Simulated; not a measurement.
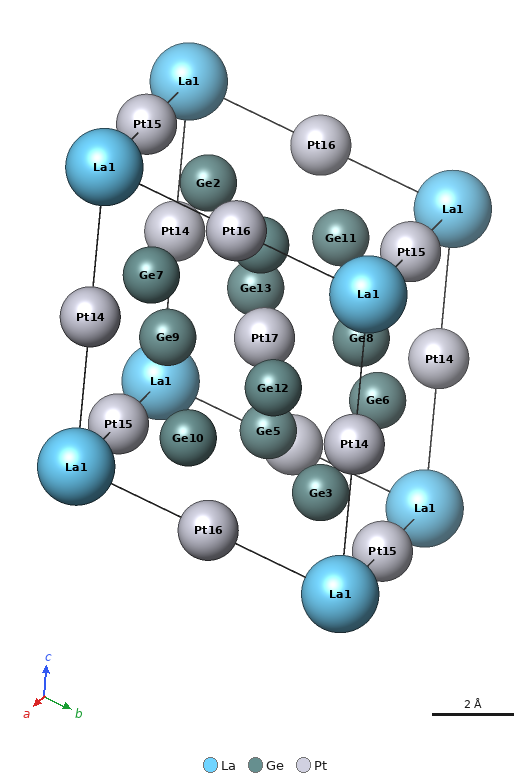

*The structure as given in the input (spheres-only view of the cell of the calculation, seen slightly off an axis; atoms are numbered from 1 in the order of the input). An atom can appear more than once, as a periodic image.*

# Field-gradient calculation, with input and output: LaGe12Pt4

LaGe12Pt4 (17 atoms in the cell), computed with DFT PBEsol, scalar-relativistic, plane waves, PAW, no spin polarisation.

The structure derives from a Materials Project entry. Figures and captions count atoms from 1; the log counts them from 0 in places.

## Log
```
band count auto-derived: 154 (N_el = 251.0; filled up to band 126; 151 by the electrons, moments and atoms)
La, Pt: output.efg is read without spin–orbit coupling, which moves field gradients at and beside such atoms by some per cent and up to a factor of two; PAW files take it under magnetization.noncollinear and magnetization.spin_orbit
Engine: dft, x86_64-unknown-linux-gnu
Pseudopotentials: kind: paw
Pseudopotential: La, paw, valence charge 11, recommended cutoff 420 eV (normal), La.paw
Pseudopotential: Ge, paw, valence charge 14, recommended cutoff 420 eV (normal), Ge.paw
Pseudopotential: Pt, paw, valence charge 18, recommended cutoff 420 eV (normal), Pt.paw
Functional definition: PBEsol
  exchange = pbesol_x
  correlation = pbesol_c
Crystal: 17 atoms, lattice volume = 320.268 Å³
Basis set: ecut = 420 eV, 6339 PW (Γ), exchange–correlation on 100×100×100 points (8 copies of the dense FFT grid, shifted against one another)
Bands: 154, of which v1, the nominal top of the filled ones, is band 126 counted from 1 (125 counted from 0)
Symmetry: 24 space group operations
Space group: Im-3 (ITA 204), of the structure as read, at distance tolerance 6.8e-5 Å
k-points: 18 of 216
Non-local potential: La, projectors of the file, l = 0: 3, l = 1: 2, l = 2: 2, l = 3: 3
Non-local potential: Ge, projectors of the file, l = 0: 2, l = 1: 2, l = 2: 3, l = 3: 1
Non-local potential: Pt, projectors of the file, l = 0: 3, l = 1: 2, l = 2: 2, l = 3: 1
PAW form: soft (Blöchl's): semilocal exchange-correlation on the pseudo side does not see the compensation charge
PAW frozen core: La, regenerated for the run's functional, and the local potential with it (the file was generated under x = pbe(κ = 0.804, μ = 0.2195149727645171), c = pbe(β = 0.06672455060314922))
PAW frozen core: Ge, regenerated for the run's functional, and the local potential with it (the file was generated under x = pbe(κ = 0.804, μ = 0.2195149727645171), c = pbe(β = 0.06672455060314922))
PAW frozen core: Pt, regenerated for the run's functional, and the local potential with it (the file was generated under x = pbe(κ = 0.804, μ = 0.2195149727645171), c = pbe(β = 0.06672455060314922))
PAW one-centre angular grid: La, 590 points (default); XC on 64 Gauss nodes
PAW one-centre angular grid: Ge, 590 points (default); XC on 64 Gauss nodes
PAW one-centre angular grid: Pt, 590 points (default); XC on 64 Gauss nodes
Initial density: read from a saved state, or passed on in memory by an earlier SCF of this step, an earlier step, the calling program or the single point that the run made first
Initial wavefunctions: pseudopotential atomic-orbital guess
Functional: x = pbesol(κ = 0.804, μ = 0.12345679012345678), c = pbesol(β = 0.046)
iter 1 solved again at ethr=8.83e-8 eV; its pass at ethr=3.10e-3 eV (dr2=2.22e-4 eV) is discarded
SCF iter   1: F=—  HF=-106746.577826 eV  |F-HF|=—  |Δ(HF+E_count)|=         —  Δρ=6.35e-7  dr2=1.06e-9  ethr=8.83e-8  ⟨swp⟩=3.0  Hψ=16900  notcnv=0
eigensolver tolerance schedule: the retry pair's looser diagonalisation over-reported the residual by 209428.68 of it (diagonalisation noise at an unbounded share of the residual, at the tolerance the schedule requests for it); recorded, not acted on — ethr = c·dr2/N_el stays at c = 1.0e-1
preconditioner: auto → Kerker (q_TF=auto, 2.620 Å⁻¹)  [metal: Δε(μ)=0.014 eV  Ē_g=18.777 eV  σ=0.150 eV  W_gap=0.02  n_scr=86 (ndim 8)  ℏωp=30.6 eV  f_vac=0.000  D(μ)=7.81/eV (n_scr^D=54)]
SCF iter   2: F=—  HF=-106746.577682 eV  |F-HF|=—  |Δ(HF+E_count)|=   1.44e-4  Δρ=4.65e-7  dr2=8.08e-10  ethr=1.00e-12  ⟨swp⟩=8.2  Hψ=12040  notcnv=0
SCF iter   3: F=-106746.577682 eV  HF=-106746.577682 eV  |F-HF|=2.18e-10  |Δ(HF+E_count)|=  1.02e-10  Δρ=2.68e-7  dr2=2.39e-10  ethr=1.00e-12  ⟨swp⟩=1.0  Hψ=5634  notcnv=0
SCF 1 converged in 3 iterations: F = -106746.577682 eV  dr2 = 2.39e-10
  greatest PAW one-centre occupation: 1.000 electrons in one spin orbital (limit 2), on the Pt atom at site 13 (counted from 0), in its partial waves of l = 0
SCF converged after 3 iterations
Free energy (F): -106746.577682 eV
Harris-Foulkes:  -106746.577682 eV  (|F-HF|=2.18e-10)
Internal energy: -106746.014808 eV  (E = F + TS)
E sigma→0 (E₀):  -106746.296245 eV
Entropy (-TS):   -0.562874 eV (-33.110 meV/atom)
Fermi energy:    12.928221 eV
--- Per-component energies (eV) ---
  E_band       = -2296.340630
  E_kinetic    = 4089.189115
  E_local      = -35545.493013  (includes V_loc(G=0)·N_el)
  E_nonlocal   = 5937.032377
  E_hartree    = 15171.213465
  E_xc         = -2088.006015
  E_vxc        = -2144.989001  (∫ρ·V_xc dr)
  E_paw        = -66335.785847  (= ΣΔE_a)
  E_vpaw       = -4974.510550  (= ΣTr[D̂ρ^β])
  E_aug_tail   = 0.005127  (compensation charges beyond the density's cutoff)
  E_ewald      = -27986.502684
  E_core_change = 12.332669  (= ΣΔE_core)
  E_smearing   = -0.562874  (= −TS)
  E_closure    = -0.000000  (closes the sum)
  Σ components = -106746.577682   (vs F -106746.577682, Δ=0.00e0)
--- Forces (eV/Å), atoms counted from 1 ---
  atom   1  La     0.00000000    -0.00000000     0.00000000
  atom   2  Ge     0.00013040     0.00000000    -0.00042789
  atom   3  Ge    -0.00013040     0.00000000     0.00042789
  atom   4  Ge     0.00013040     0.00000000     0.00042789
  atom   5  Ge    -0.00013040    -0.00000000    -0.00042789
  atom   6  Ge     0.00000000    -0.00042789     0.00013040
  atom   7  Ge    -0.00000000     0.00042789    -0.00013040
  atom   8  Ge    -0.00000000     0.00042789     0.00013040
  atom   9  Ge     0.00000000    -0.00042789    -0.00013040
  atom  10  Ge    -0.00042789     0.00013040     0.00000000
  atom  11  Ge     0.00042789    -0.00013040    -0.00000000
  atom  12  Ge     0.00042789     0.00013040    -0.00000000
  atom  13  Ge    -0.00042789    -0.00013040    -0.00000000
  atom  14  Pt     0.00000000    -0.00000000    -0.00000000
  atom  15  Pt     0.00000000    -0.00000000    -0.00000000
  atom  16  Pt     0.00000000    -0.00000000    -0.00000000
  atom  17  Pt     0.00000000    -0.00000000    -0.00000000
  max |Σ_I F_I| component: 1.85e-17 eV/Å
--- Stress (GPa, compression-positive) ---
       -0.001139       0.000000       0.000000
        0.000000      -0.001139      -0.000000
        0.000000      -0.000000      -0.001139
  P = ⅓ Tr σ = -0.0011 GPa (-0.011 kbar)
--- PAW observables at the nuclei: V_zz in 10²¹ V/m², potentials from the cell's mean, atoms counted from 1 ---
  atom   1  La V_zz =    +0.000000   η = 0.0000   by run symmetry: forbidden
            electrostatic potential = -9877.784695 V   contact ρ = none
  atom   2  Ge V_zz =    +5.457817   η = 0.2017   by run symmetry: allowed
            electrostatic potential = -4327.522451 V   contact ρ = none
  atom   3  Ge V_zz =    +5.457817   η = 0.2017   by run symmetry: allowed
            electrostatic potential = -4327.522451 V   contact ρ = none
  atom   4  Ge V_zz =    +5.457817   η = 0.2017   by run symmetry: allowed
            electrostatic potential = -4327.522451 V   contact ρ = none
  atom   5  Ge V_zz =    +5.457817   η = 0.2017   by run symmetry: allowed
            electrostatic potential = -4327.522451 V   contact ρ = none
  atom   6  Ge V_zz =    +5.457817   η = 0.2017   by run symmetry: allowed
            electrostatic potential = -4327.522451 V   contact ρ = none
  atom   7  Ge V_zz =    +5.457817   η = 0.2017   by run symmetry: allowed
            electrostatic potential = -4327.522451 V   contact ρ = none
  atom   8  Ge V_zz =    +5.457817   η = 0.2017   by run symmetry: allowed
            electrostatic potential = -4327.522451 V   contact ρ = none
  atom   9  Ge V_zz =    +5.457817   η = 0.2017   by run symmetry: allowed
            electrostatic potential = -4327.522451 V   contact ρ = none
  atom  10  Ge V_zz =    +5.457817   η = 0.2017   by run symmetry: allowed
            electrostatic potential = -4327.522451 V   contact ρ = none
  atom  11  Ge V_zz =    +5.457817   η = 0.2017   by run symmetry: allowed
            electrostatic potential = -4327.522451 V   contact ρ = none
  atom  12  Ge V_zz =    +5.457817   η = 0.2017   by run symmetry: allowed
            electrostatic potential = -4327.522451 V   contact ρ = none
  atom  13  Ge V_zz =    +5.457817   η = 0.2017   by run symmetry: allowed
            electrostatic potential = -4327.522451 V   contact ρ = none
  atom  14  Pt V_zz =    +6.066776   η = 0.0000   by run symmetry: allowed
            electrostatic potential = -16115.750779 V   contact ρ = none
  atom  15  Pt V_zz =    +6.066776   η = 0.0000   by run symmetry: allowed
            electrostatic potential = -16115.750779 V   contact ρ = none
  atom  16  Pt V_zz =    +6.066776   η = 0.0000   by run symmetry: allowed
            electrostatic potential = -16115.750779 V   contact ρ = none
  atom  17  Pt V_zz =    +6.066776   η = 0.0000   by run symmetry: allowed
            electrostatic potential = -16115.750779 V   contact ρ = none
--- Band table (eV; the first three rows and the last of 18) ---
  k-point 0: bands = ["-85.8279", "-85.8279", "-85.8279", "-85.8279", "-40.0614", "-40.0614", "-40.0614", "-40.0609", "-40.0609", "-40.0609", "-40.0603", "-40.0603", "-39.9621", "-39.9621", "-39.9621", "-39.9615", "-19.7461", "-11.3894", "-11.3894", "-11.3808", "-11.3214", "-11.3214", "-11.3214", "-11.3189", "-11.3189", "-11.3189", "-11.3170", "-11.3170", "-11.3038", "-11.2930", "-11.2930", "-11.2839", "-11.2805", "-11.2805", "-11.2805", "-11.2771", "-11.2771", "-11.2771", "-11.2628", "-11.2628", "-11.2628", "-11.2548", "-11.2548", "-11.2548", "-11.2461", "-11.2461", "-11.2461", "-11.2303", "-11.2303", "-11.2303", "-11.2202", "-11.2202", "-11.2202", "-11.2156", "-11.2137", "-11.2137", "-11.1974", "-11.1974", "-11.1974", "-11.1952", "-11.1952", "-11.1952", "-11.1867", "-11.1867", "-11.1867", "-11.1786", "-11.1786", "-11.1786", "-11.1748", "-11.1716", "-11.1716", "-11.1500", "-11.1500", "-11.1500", "-11.1202", "-11.1202", "-11.1202", "-3.5223", "-3.5223", "-3.5223", "0.6937", "2.8663", "2.8663", "4.3429", "4.3429", "4.3429", "4.7267", "4.7267", "4.7267", "5.0787", "5.0787", "5.0787", "7.3467", "7.3467", "7.5620", "7.8821", "7.8821", "7.8821", "8.2155", "8.2155", "8.2155", "9.2810", "9.2810", "9.2810", "9.3804", "9.5577", "9.5577", "9.5677", "9.5677", "9.5677", "9.7873", "9.7873", "9.7873", "10.4496", "10.4496", "10.4496", "11.8965", "11.8965", "12.0940", "12.0940", "12.0940", "12.2571", "12.9595", "12.9595", "12.9595", "13.4646", "13.4646", "14.1776", "14.1776", "14.3314", "14.7287", "14.7287", "14.7287", "14.9283", "14.9283", "14.9283", "15.0330", "15.0330", "15.0330", "15.4152", "15.4152", "15.4152", "15.7082", "16.5960", "16.5960", "16.5960", "17.7805", "17.7805", "17.9978", "17.9978", "17.9978", "18.3264", "18.3264", "18.3264"]
  k-point 1: bands = ["-85.8279", "-85.8279", "-85.8279", "-85.8279", "-40.0614", "-40.0614", "-40.0613", "-40.0609", "-40.0609", "-40.0609", "-40.0604", "-40.0604", "-39.9621", "-39.9621", "-39.9621", "-39.9615", "-19.7461", "-11.3895", "-11.3888", "-11.3812", "-11.3225", "-11.3220", "-11.3219", "-11.3204", "-11.3197", "-11.3193", "-11.3168", "-11.3161", "-11.3047", "-11.2922", "-11.2920", "-11.2855", "-11.2826", "-11.2816", "-11.2800", "-11.2756", "-11.2749", "-11.2749", "-11.2617", "-11.2612", "-11.2609", "-11.2549", "-11.2543", "-11.2538", "-11.2468", "-11.2464", "-11.2463", "-11.2310", "-11.2310", "-11.2303", "-11.2209", "-11.2196", "-11.2194", "-11.2175", "-11.2161", "-11.2148", "-11.2000", "-11.1991", "-11.1960", "-11.1955", "-11.1933", "-11.1927", "-11.1862", "-11.1857", "-11.1855", "-11.1792", "-11.1791", "-11.1788", "-11.1746", "-11.1722", "-11.1718", "-11.1506", "-11.1503", "-11.1501", "-11.1201", "-11.1199", "-11.1198", "-3.5261", "-3.5238", "-3.5226", "0.8091", "2.7375", "2.8678", "3.9873", "4.0001", "4.3529", "4.4520", "4.7120", "4.9776", "5.1551", "5.4388", "5.4699", "7.4528", "7.4729", "7.7790", "7.9293", "7.9522", "8.0088", "8.2186", "8.2270", "8.2740", "8.8868", "9.2208", "9.2391", "9.2865", "9.2976", "9.4603", "9.5021", "9.5658", "9.6035", "9.7211", "9.7535", "9.7706", "10.6225", "10.6722", "10.9440", "11.6487", "11.8350", "11.8946", "11.9569", "12.2072", "12.4310", "12.4618", "12.7382", "12.8612", "12.8993", "13.2407", "13.7564", "14.3592", "14.4029", "14.8908", "14.8941", "14.8959", "14.9853", "15.0116", "15.0266", "15.0600", "15.2357", "15.2894", "15.4820", "15.5939", "15.7620", "16.1207", "16.2171", "16.3041", "16.6867", "17.3129", "17.5790", "17.6601", "17.9298", "18.0556", "18.3580", "18.4481", "18.5849"]
  k-point 2: bands = ["-85.8279", "-85.8279", "-85.8279", "-85.8279", "-40.0613", "-40.0613", "-40.0611", "-40.0610", "-40.0610", "-40.0607", "-40.0606", "-40.0605", "-39.9621", "-39.9621", "-39.9620", "-39.9616", "-19.7461", "-11.3898", "-11.3872", "-11.3823", "-11.3245", "-11.3231", "-11.3225", "-11.3223", "-11.3211", "-11.3195", "-11.3166", "-11.3144", "-11.3072", "-11.2910", "-11.2900", "-11.2874", "-11.2856", "-11.2825", "-11.2805", "-11.2723", "-11.2719", "-11.2714", "-11.2594", "-11.2580", "-11.2573", "-11.2550", "-11.2533", "-11.2518", "-11.2480", "-11.2469", "-11.2467", "-11.2325", "-11.2322", "-11.2303", "-11.2237", "-11.2210", "-11.2189", "-11.2182", "-11.2175", "-11.2163", "-11.2034", "-11.2013", "-11.1978", "-11.1923", "-11.1914", "-11.1900", "-11.1850", "-11.1839", "-11.1834", "-11.1801", "-11.1800", "-11.1792", "-11.1742", "-11.1736", "-11.1722", "-11.1517", "-11.1510", "-11.1503", "-11.1200", "-11.1194", "-11.1192", "-3.5337", "-3.5269", "-3.5233", "1.1397", "2.2848", "2.8721", "3.6879", "3.7620", "4.1974", "4.3456", "4.6508", "4.8292", "5.6444", "5.8686", "5.9324", "7.5567", "7.7128", "7.9551", "8.0136", "8.0759", "8.1846", "8.3227", "8.4806", "8.5163", "8.6591", "8.8676", "9.0459", "9.1962", "9.2000", "9.3244", "9.4340", "9.6050", "9.6267", "9.6557", "9.7419", "9.8683", "10.8263", "10.8736", "11.0636", "11.0906", "11.2047", "11.3774", "11.8036", "11.8249", "12.0604", "12.6116", "12.7804", "12.8896", "12.9353", "13.1238", "13.4055", "14.4854", "14.6351", "14.8642", "14.9407", "14.9718", "14.9837", "15.0141", "15.0606", "15.0930", "15.2521", "15.2972", "15.7369", "15.8503", "15.9657", "16.2063", "16.5966", "16.7403", "17.0936", "17.1071", "17.2204", "17.3837", "17.4504", "17.7450", "17.9575", "18.7319", "19.0263"]
  k-point 17: bands = ["-85.8279", "-85.8279", "-85.8279", "-85.8279", "-40.0616", "-40.0616", "-40.0610", "-40.0610", "-40.0610", "-40.0605", "-40.0605", "-40.0605", "-39.9625", "-39.9618", "-39.9618", "-39.9618", "-19.7459", "-11.3940", "-11.3818", "-11.3818", "-11.3272", "-11.3272", "-11.3272", "-11.3210", "-11.3210", "-11.3210", "-11.3156", "-11.3094", "-11.3094", "-11.2905", "-11.2905", "-11.2905", "-11.2846", "-11.2808", "-11.2808", "-11.2667", "-11.2667", "-11.2667", "-11.2582", "-11.2582", "-11.2582", "-11.2546", "-11.2546", "-11.2546", "-11.2474", "-11.2474", "-11.2474", "-11.2314", "-11.2314", "-11.2314", "-11.2256", "-11.2256", "-11.2210", "-11.2169", "-11.2169", "-11.2169", "-11.2003", "-11.2003", "-11.2003", "-11.1895", "-11.1895", "-11.1895", "-11.1830", "-11.1830", "-11.1830", "-11.1809", "-11.1773", "-11.1773", "-11.1773", "-11.1730", "-11.1730", "-11.1538", "-11.1538", "-11.1538", "-11.1193", "-11.1193", "-11.1193", "-3.5350", "-3.5350", "-3.5350", "2.1154", "2.1154", "2.8580", "2.8580", "2.8580", "3.3042", "4.7429", "4.7429", "4.7429", "6.6894", "6.6894", "6.6894", "7.6782", "7.6782", "7.6782", "8.0453", "8.1159", "8.1159", "8.1159", "8.4602", "8.4602", "8.9437", "9.2931", "9.2931", "9.2931", "9.5646", "9.5646", "9.5646", "9.8069", "9.8338", "9.8338", "10.3751", "10.3751", "10.8333", "10.8333", "10.8333", "11.0983", "11.0983", "11.4044", "11.4044", "11.4044", "11.4390", "11.5247", "11.5247", "11.5247", "12.0965", "12.0965", "12.0965", "14.4770", "14.4770", "14.4770", "14.8972", "14.8972", "14.8972", "15.0653", "15.0944", "15.0944", "15.0944", "15.6339", "15.6339", "15.6339", "16.4434", "16.4434", "16.4434", "17.3042", "17.3042", "17.5458", "17.5458", "17.5458", "18.2040", "19.4300", "19.4300", "19.4300", "19.7420"]
```

The run was set up as follows.

## Input file
```yaml
crystal:
  lattice:
    - [-4.3100713155, 4.3100713155, 4.3100713155]
    - [4.3100713155, -4.3100713155, 4.3100713155]
    - [4.3100713155, 4.3100713155, -4.3100713155]
  atoms:
    - { symbol: La, position: [0.0, 0.0, 0.0] }
    - { symbol: Ge, position: [0.3544729669, 0.2037437975, 0.8492708306] }
    - { symbol: Ge, position: [0.6455270331, 0.7962562025, 0.1507291694] }
    - { symbol: Ge, position: [0.6455270331, 0.4947978637, 0.8492708306] }
    - { symbol: Ge, position: [0.3544729669, 0.5052021363, 0.1507291694] }
    - { symbol: Ge, position: [0.2037437975, 0.8492708306, 0.3544729669] }
    - { symbol: Ge, position: [0.7962562025, 0.1507291694, 0.6455270331] }
    - { symbol: Ge, position: [0.4947978637, 0.8492708306, 0.6455270331] }
    - { symbol: Ge, position: [0.5052021363, 0.1507291694, 0.3544729669] }
    - { symbol: Ge, position: [0.8492708306, 0.3544729669, 0.2037437975] }
    - { symbol: Ge, position: [0.1507291694, 0.6455270331, 0.7962562025] }
    - { symbol: Ge, position: [0.8492708306, 0.6455270331, 0.4947978637] }
    - { symbol: Ge, position: [0.1507291694, 0.3544729669, 0.5052021363] }
    - { symbol: Pt, position: [0.0, 0.0, 0.5] }
    - { symbol: Pt, position: [0.5, 0.0, 0.0] }
    - { symbol: Pt, position: [0.0, 0.5, 0.0] }
    - { symbol: Pt, position: [0.5, 0.5, 0.5] }
basis:
  ecutwfc: 420
kpoints:
  mp_grid: { grid: [6, 6, 6] }
hamiltonian:
  xc: pbesol
scf:
  occupations: { method: fermi_dirac, width: 0.15 }
output:
  forces: true
  stress: true
  eigenvalues: true
  efg: {}
checkpoint:
  read: start.run
  write: ck
  compress: false
  write_wavefunctions: false
  write_every: 100000
```

Command:
```bash
dft run input.yaml --threads 8 --pin off --max-ram 22528MiB --backend cpu --events-out ev --progress --plain --runs-dir out
```

## Key numbers

```tsv
quantity	value
outcome	converged
space group (tolerance 0.01 Å)	Im-3 (204)
electrons treated	251
free energy	−106746.5777 eV
Fermi energy	12.928 eV
gap on the k-point mesh	none (metallic)
pressure	0.00 GPa
field gradient V_zz (10²¹ V/m²)	La 0.0000, Ge 5.46, Ge 5.46, Ge 5.46, Ge 5.46, Ge 5.46, Ge 5.46, Ge 5.46 (the first 8 of 17 sites)
largest force (length of the vector)	under 0.001 eV/Å
hardware	8 threads of Intel Xeon (Sapphire Rapids), 64 GiB of memory available, shared host
wall time	5.7 s (CPU time 37 s)
peak memory	2.5 GiB
```

## Remarks

Results for this metal are sensitive to the k-point mesh. The program warns: the field gradients leave out spin–orbit coupling. Spin–orbit coupling is left out, which matters for Pt.
